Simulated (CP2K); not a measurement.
# MNDOD run of SiS (SMILES [Si-]#[S+])

Aim: the vertical electron affinity of SiS at MNDOD, from 2 runs. 

Program for the calculation: CP2K 2026.2.

4 further runs of the same task are left out: 1 that didn't finish, 3 set aside as unsound or not needed.

**Measured values to compare with.**

NIST CCCBDB quotes, for the gas: dipole moment 1.73 D.

How close the calculation comes is told below.

### 1 The molecule

SiS has 2 atoms, charge 0, and is taken as a singlet. SMILES: `[Si-]#[S+]`. The bond length is the measured one.

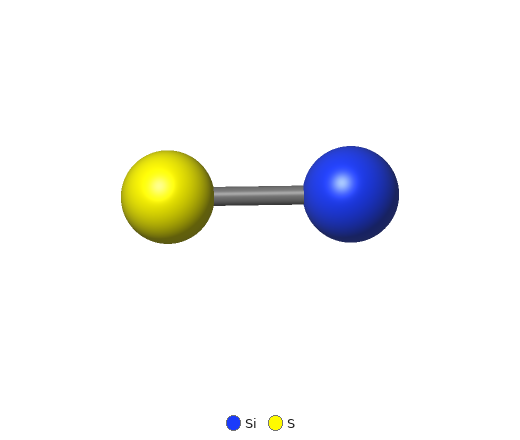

Viewed from a chosen angle; silicon blue, sulfur yellow.

### 2 Energy and forces at MNDOD

Input file mol.inp:

```
&FORCE_EVAL
 METHOD Quickstep
 &DFT
  &QS
   METHOD MNDOD
   EPS_DEFAULT 1.0E-10
   &SE
    &COULOMB
     CUTOFF [angstrom] 50
     RC_RANGE [angstrom] 0
    &END COULOMB
    &EXCHANGE
     CUTOFF [angstrom] 50
     RC_RANGE [angstrom] 0
    &END EXCHANGE
   &END SE
  &END QS
  &POISSON
   PERIODIC NONE
   POISSON_SOLVER ANALYTIC
  &END POISSON
  &SCF
   SCF_GUESS ATOMIC
   EPS_SCF 1.0E-06
   MAX_SCF 150
   ADDED_MOS 4
   &DIAGONALIZATION
    ALGORITHM STANDARD
   &END DIAGONALIZATION
   &MIXING
    METHOD DIRECT_P_MIXING
    ALPHA 0.4
   &END MIXING
  &END SCF
  &PRINT
   &MOMENTS
    PERIODIC F
    REFERENCE COM
    MAX_MOMENT 1
   &END MOMENTS
   &MO ON
    ENERGIES T
    OCCUPATION_NUMBERS T
    NDIGITS 6
    &EACH
     QS_SCF 0
    &END EACH
    ADD_LAST NUMERIC
   &END MO
   &HIRSHFELD OFF
   &END HIRSHFELD
  &END PRINT
 &END DFT
 &SUBSYS
  &CELL
   ABC 8 8 9.9
   PERIODIC NONE
  &END CELL
  &COORD
   UNIT bohr
   Si     0.0000000     0.0000000     0.0000000
   S      0.0000000     0.0000000     3.6458883
  &END COORD
  &TOPOLOGY
   &CENTER_COORDINATES
   &END CENTER_COORDINATES
  &END TOPOLOGY
 &END SUBSYS
 &PRINT
  &FORCES ON
  &END FORCES
 &END PRINT
&END FORCE_EVAL
&GLOBAL
 PROJECT_NAME mol
 RUN_TYPE ENERGY_FORCE
 PRINT_LEVEL MEDIUM
&END GLOBAL
```

Run with:

```
$ OMP_NUM_THREADS=1 cp2k.psmp -i mol.inp -o mol.out
```

The log of the run:

```text
CP2K| version string:                                       CP2K version 2026.2
[...]
 GLOBAL| Method name                                                        CP2K
[...]
 GLOBAL| Run type                                                   ENERGY_FORCE
[...]
                             - Atoms:                                          2
[...]
                             - Spherical basis functions:                     18
[...]
 Number of electrons:                                                         10
[...]
     1 P_Mix/Diag. 0.40E+00    0.0     0.91201834        -8.7502836816 -8.75E+00
[...]
    16 DIIS/Diag.  0.17E-06    0.0     0.00000059       -10.0688597155 -1.39E-11
  *** SCF run converged in    16 steps ***
  Core-core repulsion energy [eV]:                            159.07547492795493
  Core Hamiltonian energy [eV]:                              -448.38343731697864
  Two-electron integral energy [eV]:                           30.64071134494515
  Electronic energy [eV]:                                    -433.06308164450604
  Total energy [eV]:                                         -273.98760671655111
  Atomic reference energy [eV]:                               275.07013932947257
  Heat of formation [kcal/mol]:                                24.96379707774177
[...]
 SE_DIPOLE| Moment [Debye]         -0.00000000       0.00000000       2.26961017
 SE_DIPOLE| Derivative [a.u.]       0.00000000       0.00000000       0.00000000
 ENERGY| Total FORCE_EVAL ( QS ) energy [hartree]            -10.068859715509916
 FORCES| Atomic forces [hartree/bohr]
 FORCES|   Atom     x               y               z               |f|
 FORCES|      1 -1.40912842E-16  3.85365688E-17  4.42994237E-02   4.42994237E-02
 FORCES|      2  1.40912842E-16 -3.85365688E-17 -4.42994237E-02   4.42994237E-02
 FORCES| Sum     0.00000000E+00  0.00000000E+00  0.00000000E+00
 FORCES| Total atomic force                                       0.00000000E+00
[...]
```

Wall time 0.4 s (1 thread of Arm Neoverse N1, shared host); peak memory 0.14 GiB.

### 3 The doublet anion

Input file qs.inp:

```
&GLOBAL
  PROJECT_NAME qs
  RUN_TYPE ENERGY_FORCE
  PRINT_LEVEL MEDIUM
&END

&FORCE_EVAL
  METHOD QUICKSTEP
  &DFT
    CHARGE -1
    MULTIPLICITY 2
    LSD T
    &QS
      METHOD MNDOD
      EPS_DEFAULT 1.0E-10
      &SE
        &COULOMB
          CUTOFF [angstrom] 50
          RC_RANGE [angstrom] 0
        &END
        &EXCHANGE
          CUTOFF [angstrom] 50
          RC_RANGE [angstrom] 0
        &END
      &END
    &END
    &POISSON
      PERIODIC NONE
      POISSON_SOLVER ANALYTIC
    &END
    &SCF
      SCF_GUESS ATOMIC
      EPS_SCF 1.0E-06
      MAX_SCF 40
      &OT ON
        MINIMIZER CG
        PRECONDITIONER FULL_ALL
      &END
      &OUTER_SCF
        EPS_SCF 1.0E-06
        MAX_SCF 8
      &END
    &END
    &PRINT
      &MOMENTS
        PERIODIC F
        REFERENCE COM
        MAX_MOMENT 1
      &END
      &MO_CUBES
        NLUMO 3
        NHOMO -1
        WRITE_CUBE F
      &END
      &HIRSHFELD OFF
      &END
    &END
  &END
  &SUBSYS
    &CELL
      ABC [angstrom] 8 8 9.9
      PERIODIC NONE
    &END
    &COORD
      UNIT bohr
      Si     0.0000000     0.0000000     0.0000000
      S      0.0000000     0.0000000     3.6458883
    &END
    &TOPOLOGY
      &CENTER_COORDINATES
      &END
    &END
  &END
  &PRINT
    &FORCES ON
    &END
  &END
&END
```

Run with:

```
$ OMP_NUM_THREADS=1 cp2k.psmp -i qs.inp > qs.out 2>&1
```

The log of the run:

```text
CP2K| version string:                                       CP2K version 2026.2
[...]
 GLOBAL| Method name                                                        CP2K
[...]
 GLOBAL| Run type                                                   ENERGY_FORCE
[...]
                             - Atoms:                                          2
[...]
                             - Spherical basis functions:                     18
[...]
 Number of electrons:                                                          6
[...]
     1 OT CG       0.15E+00    0.0     0.11115664        -8.9982827239 -9.00E+00
[...]
    30 OT CG       0.40E+00    0.0     0.00000093       -10.0976108351 -1.22E-10
  *** SCF run converged in    30 steps ***
  Core-core repulsion energy [eV]:                            159.07547492795493
  Core Hamiltonian energy [eV]:                              -479.86358600174663
  Two-electron integral energy [eV]:                           92.03629321289131
  Electronic energy [eV]:                                    -433.84543939530096
  Total energy [eV]:                                         -274.76996446734603
  Atomic reference energy [eV]:                               275.07013932947257
  Heat of formation [kcal/mol]:                                 6.92219731444669
[...]
 SE_DIPOLE| Moment [Debye]         -0.00001255      -0.00001840      -0.44146904
 SE_DIPOLE| Derivative [a.u.]       0.00000000       0.00000000       0.00000000
 *** WARNING in qs_scf_post_se.F:140 :: Printing of MO cube files not ***
 *** implemented for Semi-Empirical method.                           ***
 ENERGY| Total FORCE_EVAL ( QS ) energy [hartree]            -10.097610835091983
 FORCES| Atomic forces [hartree/bohr]
 FORCES|   Atom     x               y               z               |f|
 FORCES|      1 -1.28911443E-07  5.90075743E-08  5.70947744E-03   5.70947744E-03
 FORCES|      2  1.28911443E-07 -5.90075743E-08 -5.70947744E-03   5.70947744E-03
 FORCES| Sum     0.00000000E+00  0.00000000E+00  0.00000000E+00
 FORCES| Total atomic force                                       0.00000000E+00
[...]
```

Run time: 1.1 s. Hardware: 1 thread of Arm Neoverse N1, shared host; peak memory 0.14 GiB.

### 4 Outcome

At MNDOD:

| quantity | value |
| --- | --- |
| singlet SiS: total energy | -10.06886 Eh |
| singlet SiS: dipole moment | 2.27 D |
| singlet SiS: HOMO energy | -9.54 eV |
| singlet SiS: LUMO energy | -0.64 eV |
| singlet SiS: HOMO–LUMO gap | 8.90 eV |
| singlet SiS: heat of formation at this unrelaxed shape | 25.0 kcal/mol |
| singlet SiS: largest force on an atom | 2.278 eV/Å |
| doublet anion: total energy | -10.09761 Eh |
| doublet anion: heat of formation | 6.9 kcal/mol |
| doublet anion: largest force on an atom | 0.294 eV/Å |
| vertical electron affinity (to the doublet anion) | 0.782 eV |

What this shows: At fixed nuclei the extra electron is bound by 0.78 eV (18.0 kcal/mol). The largest force (singlet SiS) is 2.28 eV/Å: the shape isn't a stationary point for this species at this level. A minimal valence basis can't be trusted even for the sign of an electron affinity. The measured dipole moment is 1.73 D (NIST CCCBDB); the computed value is 0.54 D (31 %) too high.
